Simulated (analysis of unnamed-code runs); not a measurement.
# Gap states of V_Ca–H in a monolayer of CaHCl

A Ca vacancy with one hydrogen atom (V_Ca–H) in a single layer of CaHCl, cut from the P4/nmm crystal, in a cell of 96 atoms before the defect (LDA). Dots mark filled levels, one electron each.

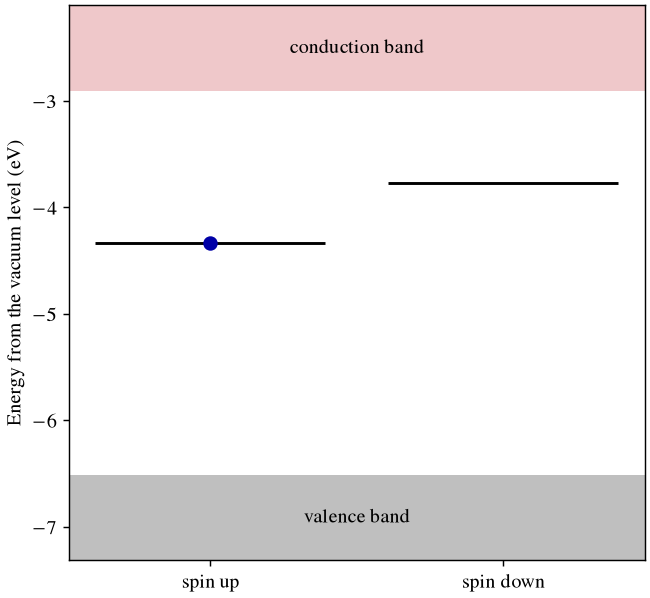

The host's gap runs from 6.51 to 2.91 eV below the vacuum, so it is 3.61 eV wide. LDA makes the gap too small as a rule. More than 0.15 eV from its edges the defect has one filled level, 2.18 eV (spin up) above the valence edge, and one empty one, 2.74 eV (spin down) above the valence edge. With a total moment of 1 μB the two spins have different levels. Only a total moment of 1 μB was run, so a state with another moment may lie lower. The layer was cut from the bulk crystal; whether it can stand alone isn't tested. These are one-particle levels of the neutral defect at the zone centre; they show where charge could go, not at which Fermi level the charge changes.

Values given without a source come from calculations.

Measured cost of this study's runs, whether or not they are used above (cutoff 420 eV), all on 4 threads of Arm Neoverse V1, shared host:

| run | level | formula | atoms | k-mesh | wall time |
| --- | --- | --- | --- | --- | --- |
| cell relaxation | LDA | CaHCl | 6 | 9×9×1 | 21 s |
| SCF | LDA | CaHCl | 96 | 1×1×1 | 26 s |
| relaxation of atoms | LDA | CaHCl | 96 | 1×1×1 | 1.8 min |
| SCF and bands | LDA | CaHCl | 6 | 4×4×1 | 4.5 s |
| relaxation of atoms | LDA, spin-polarised | Ca31H33Cl32 | 96 | 1×1×1 | 19 min |
| SCF and DOS | LDA, spin-polarised | Ca31H33Cl32 | 96 | 1×1×1 | 7.1 min |
